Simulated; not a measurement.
# V_O (0) in a 72-atom cell of SiO2 (P3_221), part 2 of 2

Aim: the structure, spin and electronic states of V_O in SiO2 (P3_221) with charge 0. The model is a cell of 72 host atoms with 1 O taken out.

Plane-wave PAW DFT, PBEsol; relaxation and single points of a defect supercell.

So far. Step 2 (Geometry, PBEsol): Among the atoms that came to bonding distance: Si10–Si20 2.44 Å (from 3.08).

### Step 3. Single point

Level of this step: plane-wave PAW DFT, PBEsol; single point of a neutral defect supercell on the structure relaxed with PBEsol; PAW set soft_1.

The relaxed structure is kept and the sampling changed to a 2×2×2 shifted mesh. This run also reports how far each state near the gap is spread.

The sampling is now a 2×2×2 shifted mesh.

File q0.point/input.yaml:

```yaml
crystal:
  checkpoint: "../q0.relax.run"
  host: checkpoint
basis:
  ecutwfc: 420
  xc_grid: 2
hamiltonian:
  xc: pbesol
  pseudopotentials: { kind: paw, paw: { folder: soft_1 }, xc_functional: pbe }
kpoints:
  mp_grid: { grid: [2, 2, 2], shift: [0.5, 0.5, 0.5] }
scf:
  occupations: { method: fermi_dirac, width: 0.01 }
  max_iter: 100
output:
  forces: true
  eigenvalues: true
  charged_corrections:
    epsilon: [2.49, 2.49, 2.52]
    static_epsilon: [4.63, 4.63, 4.85]
    defect_position: [0.293754, 0.427321, 0.440657]
  eigenstates: { localisation: true }
  populations: true
  band_densities: [{ bands: [v1, v1] }, { bands: [c1, c1] }]
  write_density: true
  write_potential: true
  volumetric_format: npy
checkpoint:
  read: "../q0.relax.run"
  write: "../q0.point.run"
  compress: false
  write_wavefunctions: false
  write_every: 100000
```

The run is started by

```bash
dft run input.yaml --threads 4 --pin off --max-ram 7536MiB --backend cpu --events-out ev --progress --plain --runs-dir out
```

Numbers of over 12 decimals in the logs are rounded to 6 here.

Log:

```text
[...]
crystal.checkpoint: the structure is that of <dir>, a `relax` run, at its step 8: its result, under pbesol at a charge of 0 e; 71 atoms read, 0 with a starting moment; crystal.structure_sha256 for this input is
[...]
Crystal: 71 atoms, lattice volume = 923.038 Å³
Basis set: ecut = 420 eV, 18049 PW (Γ), exchange–correlation on 144×144×150 points (8 copies of the dense FFT grid, shifted against one another)
Bands: 260, of which v1, the nominal top of the filled ones, is band 189 counted from 1 (188 counted from 0)
Symmetry: 1 space group operations
[...]
k-points: 4 of 8 (time reversal used)
[...]
SCF iter   4: F=-41355.394592 eV  HF=-41355.394592 eV  |F-HF|=2.77e-8  |Δ(HF+E_count)|=   1.26e-7  Δρ=2.35e-6  dr2=4.94e-8  ethr=2.65e-11  ⟨swp⟩=11.0  Hψ=8593  notcnv=0
SCF 1 converged in 4 iterations: F = -41355.394592 eV  dr2 = 4.94e-8
[...]
SCF converged after 4 iterations
Free energy (F): -41355.394592 eV
[...]
Internal energy: -41355.394592 eV  (E = F + TS)
E sigma→0 (E₀):  -41355.394592 eV
Fermi energy:    5.475386 eV
[...]
--- Forces (eV/Å), atoms counted from 1 ---
  atom   1  Si     0.00067725     0.00084580    -0.00046835
  atom   2  Si     0.00031493    -0.00431737    -0.00130529
  [... 1 atom left out ...]
  atom   4  O     -0.00859742     0.00115340    -0.00493795
  [... 1 atom left out ...]
  atom   6  O     -0.00683342     0.00085526     0.00543767
  [... 3 atoms left out ...]
  atom  10  Si     0.01237880     0.00444171    -0.00342968
  [... 3 atoms left out ...]
  atom  14  O      0.00257110    -0.00178465    -0.00550937
  [... 1 atom left out ...]
  atom  16  O     -0.00663784     0.00495126    -0.00528433
  [... 3 atoms left out ...]
  atom  20  Si    -0.00152439    -0.00121325     0.00202412
  [... 3 atoms left out ...]
  atom  24  O      0.00521320    -0.00587356     0.00760183
  [... 1 atom left out ...]
  atom  26  O      0.00656890    -0.00620635     0.00608511
  [... 1 atom left out ...]
  atom  28  Si     0.00241814    -0.00282706     0.00352527
  [... 6 atoms left out ...]
  atom  35  O      0.00773600     0.00057406     0.00087280
  [... 36 atoms left out ...]
  max |Σ_I F_I| component: 9.39e-5 eV/Å
--- Band table (eV) ---
[...]
[... further k-points left out ...]
--- Löwdin populations: 71 sites ---
  site symbol       q [e]
     0     Si      2.3021
     1     Si      2.2976
  [... 1 atom left out ...]
     3      O      6.7365
  [... 1 atom left out ...]
     5      O      6.7377
  [... 3 atoms left out ...]
     9     Si      2.6940
  [... 3 atoms left out ...]
    13      O      6.7348
  [... 1 atom left out ...]
    15      O      6.7338
  [... 3 atoms left out ...]
    19     Si      2.6764
  [... 3 atoms left out ...]
    23      O      6.7365
  [... 1 atom left out ...]
    25      O      6.7319
  [... 1 atom left out ...]
    27     Si      2.3000
  [... 6 atoms left out ...]
    34      O      6.7428
  [... 36 atoms left out ...]
  spilling = 0.013865 (of n_electrons = 378.000000)
--- Band densities, each state counted as filled ---
  window                                       electrons  max residual (eV)  cut levels
  bands: [v1, v1]                               2.000000             3.5e-9           0
  bands: [c1, c1]                               2.000000             9.9e-5           0
```

Run time: 78 s. Hardware: 4 threads of Arm Neoverse V1, shared host; peak memory 4.2 GiB; 5 min of CPU time.

In the SCF lines HF is the Harris–Foulkes energy and dr2 the Hartree energy of the density residual, in eV; the loop may stop once dr2 is under the threshold and the program's other checks hold. Hψ counts applications of the Hamiltonian.

Under PBEsol at a 2×2×2 shifted mesh the largest force component on this structure is 0.01 eV/Å.

States next to the filling edge at the first k-point, on the run's own zero (eigenstates.tsv). The participation number counts the atoms that a state is spread over, of 71; bands count from 0.

| spin | band | energy (eV) | occupation | participation | largest share on | share |
| --- | --- | --- | --- | --- | --- | --- |
| both | 183 | 2.044 | 2.00 | 37.4 | O59 | 0.05 |
| both | 184 | 2.084 | 2.00 | 28.6 | O52 | 0.08 |
| both | 185 | 2.111 | 2.00 | 31.0 | O34 | 0.06 |
| both | 186 | 2.132 | 2.00 | 37.0 | O44 | 0.05 |
| both | 187 | 2.152 | 2.00 | 25.8 | O16 | 0.10 |
| both | 188 | 2.636 | 2.00 | 8.7 | Si10 | 0.20 |
| both | 189 | 8.571 | 0.00 | 37.3 | Si20 | 0.09 |
| both | 190 | 8.827 | 0.00 | 10.5 | Si20 | 0.20 |
| both | 191 | 9.108 | 0.00 | 30.1 | Si20 | 0.10 |
| both | 192 | 9.185 | 0.00 | 17.3 | Si10 | 0.16 |
| both | 193 | 9.571 | 0.00 | 47.4 | Si10 | 0.05 |

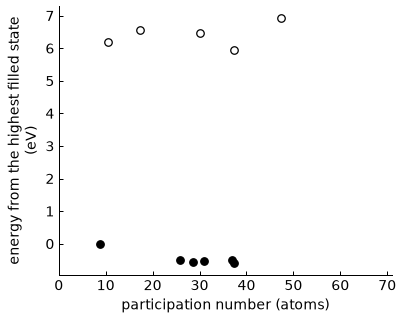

States next to the filling edge at the first k-point: energy against spread. Filled marks are occupied, open marks empty.

Under PBEsol at the first k-point of a 2×2×2 shifted mesh, the highest filled state is spread over 9 of 71 atoms, and the lowest empty one, 5.93 eV above it, is spread over 37 of 71 atoms.

Valence electrons by atom (Löwdin), nearest atoms first, with the excess over far atoms of the same element, which can also hold differences between inequivalent host sites (the log counts sites from 0):

| atom | distance from the centre (Å) | electrons | excess |
| --- | --- | --- | --- |
| Si20 | 1.25 | 2.676 | 0.380 |
| Si10 | 1.42 | 2.694 | 0.398 |
| O24 | 2.15 | 6.737 | -0.005 |
| O16 | 2.41 | 6.734 | -0.008 |
| O26 | 2.45 | 6.732 | -0.010 |
| O14 | 2.46 | 6.735 | -0.007 |
| O4 | 2.56 | 6.736 | -0.005 |
| O6 | 2.71 | 6.738 | -0.004 |

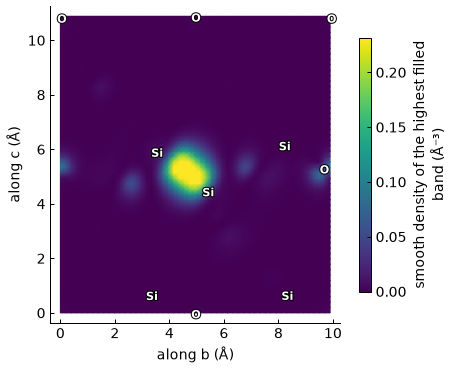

Smooth density of the highest filled band in the bc plane at fractional x = 0.294, through the centre, with atoms of Si and O within 0.45 Å of it.

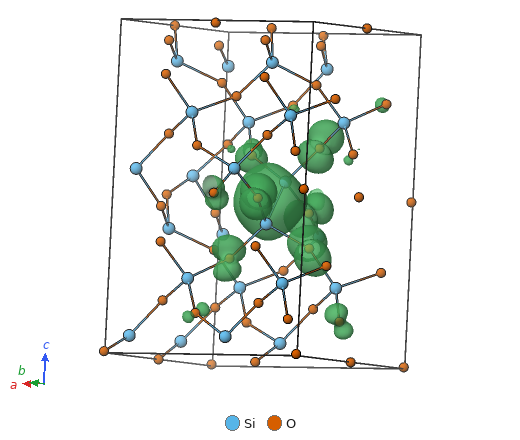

Surface of smooth density of the highest filled band = 0.026 Å⁻³, which holds about 70 % of the integral of its size. Bonds to atoms that aren't drawn are left out.

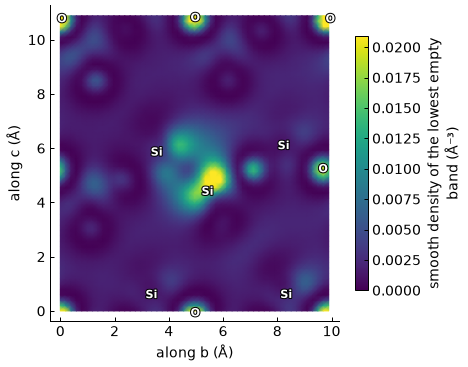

Smooth density of the lowest empty band in the bc plane at fractional x = 0.294, through the centre, with atoms of Si and O within 0.45 Å of it.

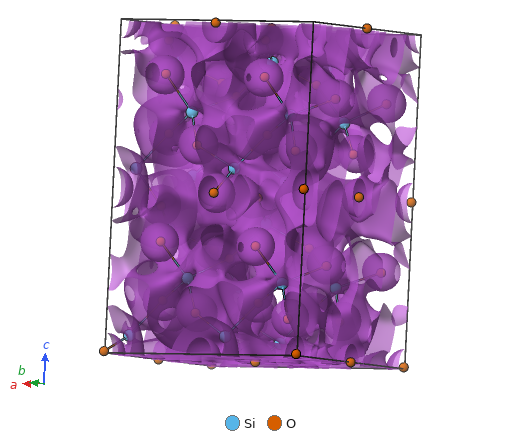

Surface of smooth density of the lowest empty band = 0.0018 Å⁻³, which holds about 70 % of the integral of its size. Bonds to atoms that aren't drawn are left out.

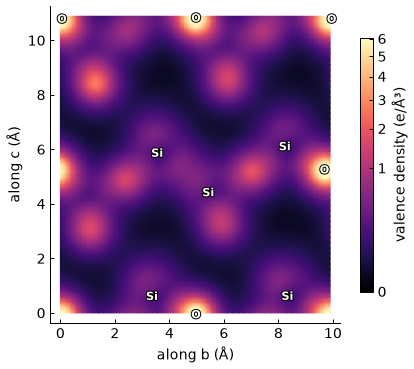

Valence density in the bc plane at fractional x = 0.294, through the centre, with atoms of Si and O within 0.45 Å of it. It is the smooth field of the valence electrons, not physical close to the nuclei. The colour scale is stretched toward low values.

From the caveats of place-levels on the PBEsol run of this state at a 2×2×2 shifted mesh, each cut to its opening words:

- charge 0: its displacements don't fall off away from the defect: farther atoms stand 0.055 Å off the host's places

### Step 4. Summary of results

| Property | Result |
| --- | --- |
| charge | 0 |
| total moment | none, the run has no spin polarisation |
| energy gained in the first finished relaxation of this state as set up | 3.49 eV, from the randomly displaced start |
| largest displacement from the ideal sites | 0.55 Å |
| atoms nearest to the centre | Si 1.25, Si 1.42, O 2.15, O 2.41, O 2.45, O 2.46 Å |
| highest filled state at the first k-point | spread over 9 of 71 atoms |
| lowest empty state at the first k-point | 5.93 eV above it, spread over 37 of 71 atoms |

What this shows: At charge 0 the cell relaxes by 3.49 eV from its start (a figure that depends in part on that start) in its first finished relaxation; after the last one (PBEsol) atoms stand up to 0.55 Å from the ideal sites; at the first k-point the highest filled state is spread over 9 of 71 atoms and the lowest empty one lies 5.93 eV above it. place-levels (PBEsol) holds charge 0 at 0 μB, and puts (+1/0) at 0.42 eV (no change of the lowest state) and (0/−1) at 6.23 eV above the valence top, with a gap of 5.72 eV. The energy fell by 3.488 eV from the randomly displaced start; against the sites as typed, O24 ends farthest off, by 0.55 Å, once the mean shift is taken out. Limits: PBEsol makes the gap too small and tends to spread out bound carriers.

[Logs are printed without paths, hosts, clocks, repeated set-up lines and the standing remarks that a program may print on its own settings, such as how far it seeks lower states.]

[Hosts, paths, dates, database ids (printed as entryN), source tags and the programs' standing remarks are cut or masked in the printed files.]

[A defect's name tells the site on which it was built; relaxed atoms can leave that site.]

[For some hosts the program warned that the k-mesh of the response run may be too coarse for force constants and the static dielectric constant; such warnings are not shown here.]
